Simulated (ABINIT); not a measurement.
**Positron calculation, with input and output: YSi (part 1 of 2)**

YSi (Cmcm, 4 atoms in the cell), computed with Kohn-Sham DFT of a periodic cell, LDA, JTH PAW LDA v2.0, no spin polarisation (ABINIT 10.8.3).

The structure derives from a Materials Project entry.

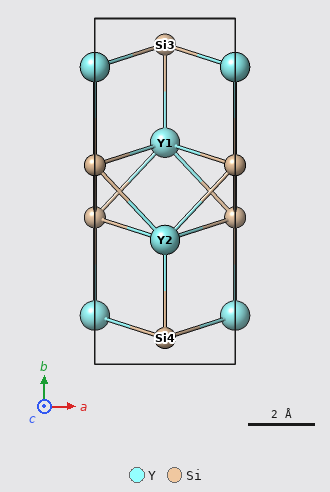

**Figure 1.** The structure as given in the input (ball-and-stick view of the cell 2 times as large as that of the calculation, set on its symmetry axes, along the c axis; atoms are numbered from 1 in the order of the input). An atom can appear more than once, as a periodic image.

**Input**
```
ndtset 2

pp_dirpath "./"
pseudos "Y.LDA_PW-JTH.xml, Si.LDA_PW-JTH.xml"

acell 3*1.0
rprim
     4.0502481419    -9.9848854400     0.0000000000
     4.0502481419     9.9848854400     0.0000000000
     0.0000000000     0.0000000000     7.2445578929
ntypat 2
znucl 39 14
natom 4
typat 1 1 2 2
chkprim 0
chksymtnons 0
tolsym 1.0e-6
xred
   0.8593721800   0.1406278200            1/4
   0.1406278200   0.8593721800            3/4
   0.5755238800   0.4244761200            1/4
   0.4244761200   0.5755238800            3/4

ecut 12.0
pawecutdg 24.0

ixc 7

nstep 80

iomode 3
prteig 0
prtebands 0
prtwf 0

kptopt1 1
ngkpt1 5 5 5
nshiftk1 1
shiftk1 0.0 0.0 0.0
nband1 19
occopt1 3
tsmear1 0.00183747
tolvrs1 1.0e-10
prtden1 1

positron2 1
ixcpositron2 1
getden2 1
kptopt2 0
nkpt2 1
kpt2 0.0 0.0 0.0
nband2 1
occopt2 2
occ2 1.0
posocc2 1.0
toldfe2 1.0e-7
nline2 10
nnsclo2 2
optforces2 0
optstress2 0
prtden2 0
```

Hardware: 1 thread of Arm Neoverse V1, 24 GiB of memory available, shared host.

Command:
```bash
abinit run.abi > log 2>&1
```

**Output**
```
.Version 10.8.3 of ABINIT
 DATASET    1 : space group Cm c m (# 63); Bravais oC (1-face-center ortho.)
================================================================================
 Values of the parameters that define the memory need for DATASET  1.
     intxc =       0    ionmov =       0      iscf =      17    lmnmax =      18
     lnmax =       6     mgfft =      36  mpssoang =       3    mqgrid =    3001
     natom =       4  nloc_mem =       2    nspden =       1   nspinor =       1
    nsppol =       1      nsym =       8    n1xccc =       1    ntypat =       2
    occopt =       3   xclevel =       1
       mpw =        1181          nfft =       31104          nkpt =          27
 PAW method is used; the additional fine FFT grid is defined by:
   mgfftf=        48    nfftf =     73728
================================================================================
================================================================================

 DATASET    2 : space group Cm c m (# 63); Bravais oC (1-face-center ortho.)
================================================================================
 Values of the parameters that define the memory need for DATASET  2.
     intxc =       0    ionmov =       0      iscf =      17    lmnmax =      18
     lnmax =       6     mgfft =      36  mpssoang =       3    mqgrid =    3001
     natom =       4  nloc_mem =       2    nspden =       1   nspinor =       1
    nsppol =       1      nsym =       8    n1xccc =       1    ntypat =       2
    occopt =       2   xclevel =       1
       mpw =         582          nfft =       31104          nkpt =           1
 PAW method is used; the additional fine FFT grid is defined by:
   mgfftf=        48    nfftf =     73728
================================================================================
================================================================================

--------------------------------------------------------------------------------
------------- Echo of variables that govern the present computation ------------
--------------------------------------------------------------------------------
 -outvars: echo values of preprocessed input variables --------
            acell      1.0000000000E+00  1.0000000000E+00  1.0000000000E+00 Bohr
              amu      8.89058500E+01  2.80855000E+01
          chkprim           0
      chksymtnons           0
             ecut      1.20000000E+01 Hartree
           getden1          0
           getden2          1
              ixc           7
           jdtset        1    2
           kptopt1          1
           kptopt2          0
         kptrlatt        5    0    0      0    5    0      0    0    5
          kptrlen1     3.62227895E+01
          kptrlen2     3.00000000E+01
            natom           4
            nband1         19
            nband2          1
           ndtset           2
            ngfft          36      36      24
          ngfftdg          48      48      32
             nkpt1         27
             nkpt2          1
            nline1          4
            nline2         10
           nnsclo1          0
           nnsclo2          2
            nstep          80
             nsym           8
           ntypat           2
           occopt1          3
           occopt2          2
        optforces1          2
        optforces2          0
        optstress1          1
        optstress2          0
        pawecutdg      2.40000000E+01 Hartree
         positron1          0
         positron2          1
           prtden1          1
           prtden2          0
        prtebands           0
           prteig           0
            prtwf           0
            rprim      4.0502481419E+00 -9.9848854400E+00  0.0000000000E+00
                       4.0502481419E+00  9.9848854400E+00  0.0000000000E+00
                       0.0000000000E+00  0.0000000000E+00  7.2445578929E+00
           shiftk1     0.00000000E+00  0.00000000E+00  0.00000000E+00
           shiftk2     5.00000000E-01  5.00000000E-01  5.00000000E-01
          spgroup          63
           toldfe1     0.00000000E+00 Hartree
           toldfe2     1.00000000E-07 Hartree
           tolsym      1.00000000E-06
           tolvrs1     1.00000000E-10
           tolvrs2     0.00000000E+00
           tsmear1     1.83747000E-03 Hartree
           tsmear2     1.00000000E-02 Hartree
            typat      1  1  2  2
           useylm           1
           xangst      2.1432990137E+00 -3.7976826360E+00  9.5841373435E-01
                       2.1432990137E+00  3.7976826360E+00  2.8752412030E+00
                       2.1432990137E+00 -7.9810220057E-01  9.5841373435E-01
                       2.1432990137E+00  7.9810220057E-01  2.8752412030E+00
            xcart      4.0502481419E+00 -7.1765800952E+00  1.8111394732E+00
                       4.0502481419E+00  7.1765800952E+00  5.4334184197E+00
                       4.0502481419E+00 -1.5081945796E+00  1.8111394732E+00
                       4.0502481419E+00  1.5081945796E+00  5.4334184197E+00
             xred      8.5937218000E-01  1.4062782000E-01  2.5000000000E-01
                       1.4062782000E-01  8.5937218000E-01  7.5000000000E-01
                       5.7552388000E-01  4.2447612000E-01  2.5000000000E-01
                       4.2447612000E-01  5.7552388000E-01  7.5000000000E-01
            znucl       39.00000   14.00000

================================================================================

 chkinp: Checking input parameters for consistency, jdtset=   1.

 chkinp: Checking input parameters for consistency, jdtset=   2.

================================================================================
== DATASET  1 ==================================================================

--- !DatasetInfo
iteration_state: {dtset: 1, }
dimensions: {natom: 4, nkpt: 27, mband: 19, nsppol: 1, nspinor: 1, nspden: 1, mpw: 1181, }
cutoff_energies: {ecut:  12.0, pawecutdg:  24.0, }
electrons: {nelect:   3.00000000E+01, charge:   0.00000000E+00, occopt:   3.00000000E+00, tsmear:   1.83747000E-03, }
meta: {optdriver: 0, ionmov: 0, optcell: 0, iscf: 17, paral_kgb: 0, }
...

 Exchange-correlation functional for the present dataset will be:
  LDA: Perdew-Wang 92 LSD fit to Ceperley-Alder data - ixc=7
  J.P.Perdew and Y.Wang, PRB 45, 13244 (1992)

 Real(R)+Recip(G) space primitive vectors, cartesian coordinates (Bohr,Bohr^-1):
 R(1)=  4.0502481 -9.9848854  0.0000000  G(1)=  0.1234492 -0.0500757  0.0000000
 R(2)=  4.0502481  9.9848854  0.0000000  G(2)=  0.1234492  0.0500757  0.0000000
 R(3)=  0.0000000  0.0000000  7.2445579  G(3)=  0.0000000  0.0000000  0.1380346
 Unit cell volume ucvol=  5.8595815E+02 bohr^3
 Angles (23,13,12)=  9.00000000E+01  9.00000000E+01  1.35841320E+02 degrees

 Coarse grid specifications (used for wave-functions):

 getcut: wavevector=  0.0000  0.0000  0.0000  ngfft=  36  36  24
         ecut(hartree)=     12.000   => boxcut(ratio)=   2.12444

 Fine grid specifications (used for densities):

 getcut: wavevector=  0.0000  0.0000  0.0000  ngfft=  48  48  32
         ecut(hartree)=     24.000   => boxcut(ratio)=   2.00294

--- Pseudopotential description ------------------------------------------------
- pspini: atom type   1  psp file is ./Y.LDA_PW-JTH.xml
 Pseudopotential format is: paw10
 basis_size (lnmax)=  6 (lmn_size= 18), orbitals=   0   0   1   1   2   2
 Spheres core radius: rc_sph= 2.22006614
 Shapefunction is BESSEL type: shapef(r,l)=aa(1,l)*jl(q(1,l)*r)+aa(2,l)*jl(q(2,l)*r)
 Radius for shape functions =  1.86063522
 Compensation charge density is not taken into account in XC energy/potential

- pspini: atom type   2  psp file is ./Si.LDA_PW-JTH.xml
 Pseudopotential format is: paw10
 basis_size (lnmax)=  4 (lmn_size=  8), orbitals=   0   0   1   1
 Spheres core radius: rc_sph= 1.90944987
 Shapefunction is BESSEL type: shapef(r,l)=aa(1,l)*jl(q(1,l)*r)+aa(2,l)*jl(q(2,l)*r)
 Radius for shape functions =  1.60149249
 Compensation charge density is not taken into account in XC energy/potential

   1.13357262E+03                                ecore*ucvol(ha*bohr**3)
--------------------------------------------------------------------------------

================================================================================

--- !BeginCycle
iteration_state: {dtset: 1, }
solver: {iscf: 17, nstep: 80, nline: 4, wfoptalg: 10, }
tolerances: {tolvrs: 1.00E-10, }
...

     iter   Etot(hartree)      deltaE(h)  residm     nres2
 ETOT  1  -85.676748635987    -8.568E+01 2.242E-01 2.004E+00
 ETOT  2  -85.889589672814    -2.128E-01 1.834E-02 3.823E-01
 ETOT  3  -85.889706423685    -1.168E-04 1.749E-02 1.092E-01
 ETOT  4  -85.889522577556     1.838E-04 2.117E-03 3.859E-03
 ETOT  5  -85.889542989874    -2.041E-05 2.858E-03 2.447E-04
 ETOT  6  -85.889546364981    -3.375E-06 6.099E-04 1.026E-05
 ETOT  7  -85.889547117040    -7.521E-07 5.285E-04 7.141E-06
 ETOT  8  -85.889547233044    -1.160E-07 3.543E-04 8.276E-07
 ETOT  9  -85.889547260666    -2.762E-08 3.917E-04 1.486E-07
 ETOT 10  -85.889547265742    -5.076E-09 2.064E-04 1.301E-07
 ETOT 11  -85.889547266966    -1.224E-09 1.942E-04 8.493E-09
 ETOT 12  -85.889547267249    -2.826E-10 8.958E-05 1.018E-08
 ETOT 13  -85.889547267314    -6.536E-11 7.881E-05 2.065E-09
 ETOT 14  -85.889547267327    -1.248E-11 5.097E-05 3.543E-10
 ETOT 15  -85.889547267330    -3.411E-12 4.301E-05 3.577E-12

 At SCF step   15       nres2   =  3.58E-12 < tolvrs=  1.00E-10 =>converged.

 Cartesian components of stress tensor (hartree/bohr^3)
  sigma(1 1)=  2.09865849E-04  sigma(3 2)=  0.00000000E+00
  sigma(2 2)=  2.05121287E-04  sigma(3 1)=  0.00000000E+00
  sigma(3 3)=  1.58280635E-04  sigma(2 1)=  0.00000000E+00

--- !ResultsGS
iteration_state: {dtset: 1, }
comment   : Summary of ground state results
lattice_vectors:
- [  4.0502481,  -9.9848854,   0.0000000, ]
- [  4.0502481,   9.9848854,   0.0000000, ]
- [  0.0000000,   0.0000000,   7.2445579, ]
lattice_lengths: [  10.77508,   10.77508,    7.24456, ]
lattice_angles: [ 90.000,  90.000, 135.841, ] # degrees, (23, 13, 12)
lattice_volume:   5.8595815E+02
convergence: {deltae: -3.411E-12, res2:  3.577E-12, residm:  4.301E-05, diffor: null, }
etotal    :  -8.58895473E+01
entropy   :   0.00000000E+00
fermie    :   3.08728162E-01
cartesian_stress_tensor: # hartree/bohr^3
- [  2.09865849E-04,   0.00000000E+00,   0.00000000E+00, ]
- [  0.00000000E+00,   2.05121287E-04,   0.00000000E+00, ]
- [  0.00000000E+00,   0.00000000E+00,   1.58280635E-04, ]
pressure_GPa:  -5.6220E+00
xred      :
- [  8.5937E-01,   1.4063E-01,   2.5000E-01,  Y]
- [  1.4063E-01,   8.5937E-01,   7.5000E-01,  Y]
- [  5.7552E-01,   4.2448E-01,   2.5000E-01, Si]
- [  4.2448E-01,   5.7552E-01,   7.5000E-01, Si]
cartesian_forces: # hartree/bohr
- [  1.91680837E-19,  -2.11226508E-03,  -1.90557741E-30, ]
- [  2.51595978E-20,   2.11226508E-03,   1.57890699E-30, ]
- [ -1.89475959E-20,  -8.85244873E-04,   5.44450688E-32, ]
- [ -1.97892839E-19,   8.85244873E-04,   2.72225344E-31, ]
force_length_stats: {min:   8.85244873E-04, max:   2.11226508E-03, mean:   1.49875498E-03, }
...

 Integrated electronic density in atomic spheres:
 ------------------------------------------------
 Atom  Sphere_radius  Integrated_density
    1        2.22007          8.08710679
    2        2.22007          8.08710679
    3        1.90945          1.53608994
    4        1.90945          1.53608994

================================================================================

 ----iterations are completed or convergence reached----

 Mean square residual over all n,k,spin=   30.791E-08; max=  43.011E-06
 reduced coordinates (array xred) for    4 atoms
       0.859372180000      0.140627820000      0.250000000000
       0.140627820000      0.859372180000      0.750000000000
       0.575523880000      0.424476120000      0.250000000000
       0.424476120000      0.575523880000      0.750000000000
 rms dE/dt=  1.3203E-02; max dE/dt=  2.1091E-02; dE/dt below (all hartree)
    1      -0.021090724843      0.021090724843      0.000000000000
    2       0.021090724843     -0.021090724843     -0.000000000000
    3      -0.008839068641      0.008839068641      0.000000000000
    4       0.008839068641     -0.008839068641      0.000000000000

 cartesian coordinates (angstrom) at end:
    1      2.14329901374166    -3.79768263604793     0.95841373434733
    2      2.14329901374166     3.79768263604793     2.87524120304201
    3      2.14329901374166    -0.79810220057370     0.95841373434733
    4      2.14329901374166     0.79810220057370     2.87524120304201

 cartesian forces (hartree/bohr) at end:
    1      0.00000000000000    -0.00211226508002    -0.00000000000000
    2      0.00000000000000     0.00211226508002     0.00000000000000
    3     -0.00000000000000    -0.00088524487280     0.00000000000000
    4     -0.00000000000000     0.00088524487280     0.00000000000000
 frms,max,avg= 9.3499753E-04 2.1122651E-03   0.000E+00  0.000E+00  0.000E+00 h/b
```

Timing: the ABINIT run behind this (4 atoms in its input) took 34 s of wall time on one thread of Arm Neoverse V1. The machine was shared, so the time is rough.
